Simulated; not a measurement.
# Single-point calculation of C₂H₃BS

C₂H₃BS, computed with RKS B3LYP-D4/def2-TZVPP.

The geometry comes from this level: PBE0-D4/def2-TZVP.

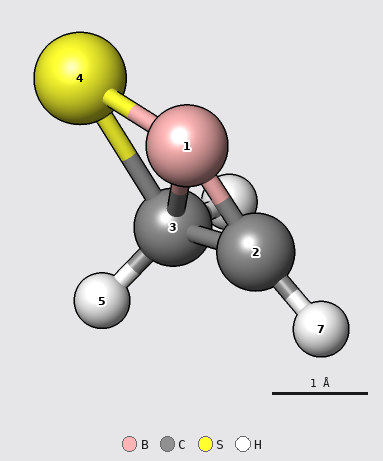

*The input geometry (ball-and-stick view, seen at a tilt; atoms are numbered from 1 in the order of the input).*

Bond lengths as drawn: B–C 1.36 to 1.79 Å, B–S 1.73 Å, C–C 1.58 Å, C–H 1.07 to 1.09 Å and C–S 1.90 Å.

Input
```yaml
crystal:
  periodic: [false, false, false]
  atoms:
    - {symbol: B, position_ang: [-1.271343, -0.723150, 0.579719]}
    - {symbol: C, position_ang: [-0.178409, -1.010659, 1.337431]}
    - {symbol: C, position_ang: [0.350954, -0.076962, 0.181977]}
    - {symbol: S, position_ang: [-1.217726, 0.282944, -0.830709]}
    - {symbol: H, position_ang: [1.034987, -0.580241, -0.501401]}
    - {symbol: H, position_ang: [0.702955, 0.891981, 0.536153]}
    - {symbol: H, position_ang: [0.431116, -1.421338, 2.115230]}
basis:
  gaussian: {orbitals: def2-TZVPP}
hamiltonian: {xc: {name: B3LYP}, dispersion: d4}
```

Run as:
```bash
dft run in.yaml --threads 2 --pin off --events-out ev --progress --plain --max-ram 4352MiB
```

Output
```
Functional definition: B3LYP
  name "B3LYP"
  cite "Stephens, Devlin, Chabalowski & Frisch, J. Phys. Chem. 98, 11623 (1994) doi:10.1021/j100096a001"
  cite "Becke, Phys. Rev. A 38, 3098 (1988) doi:10.1103/PhysRevA.38.3098"
  cite "Lee, Yang & Parr, Phys. Rev. B 37, 785 (1988) doi:10.1103/PhysRevB.37.785"
  cite "Vosko, Wilk & Nusair, Can. J. Phys. 58, 1200 (1980) doi:10.1139/p80-159"
  parameter a0 = 0.2
  parameter ax = 0.72
  parameter ac = 0.81
  exchange = (1 - a0 - ax)*slater_x + ax*b88_x + a0*exact_x
  correlation = (1 - ac)*vwn_rpa_c + ac*lyp_c
1002 factors; their error is unknown
mean field evaluation 1: about -13621.7988 eV, gradient 7.0e1 eV
mean field evaluation 2: about -13575.7435 eV, gradient 1.4e2 eV
mean field evaluation 4: about -13633.3832 eV, gradient 1.3e1 eV
mean field evaluation 8: about -13633.8338 eV, gradient 1.5e-1 eV
mean field evaluation 16: about -13633.8354 eV, gradient 1.5e-4 eV
mean field -13633.83542608 eV, -501.0342105630 hartree, gradient 3.1e-5 eV, S^2 0.000000; 0 other end points of the search recorded, 0 dependent functions left out
reference -13633.83565459 eV, -501.0342189603 hartree; 18, 18 occupied and 159, 159 virtual orbitals, 1002 factors
Total energy: -13634.07876273 eV, -501.0431530197 hartree
```

Key numbers

```json
{"quantity": "outcome", "value": "converged"}
{"quantity": "total energy", "value": "−13634.0788 eV"}
{"quantity": "mean-field energy", "value": "−13633.8357 eV"}
{"quantity": "dispersion energy", "value": "−0.2431 eV"}
{"quantity": "SCF solution under orbital rotations", "value": "stable"}
{"quantity": "hardware", "value": "2 threads of Arm Neoverse V2, 23 GiB of memory available, shared host"}
{"quantity": "wall time", "value": "2.5 s (CPU time 4.8 s)"}
{"quantity": "peak memory", "value": "0.35 GiB"}
```
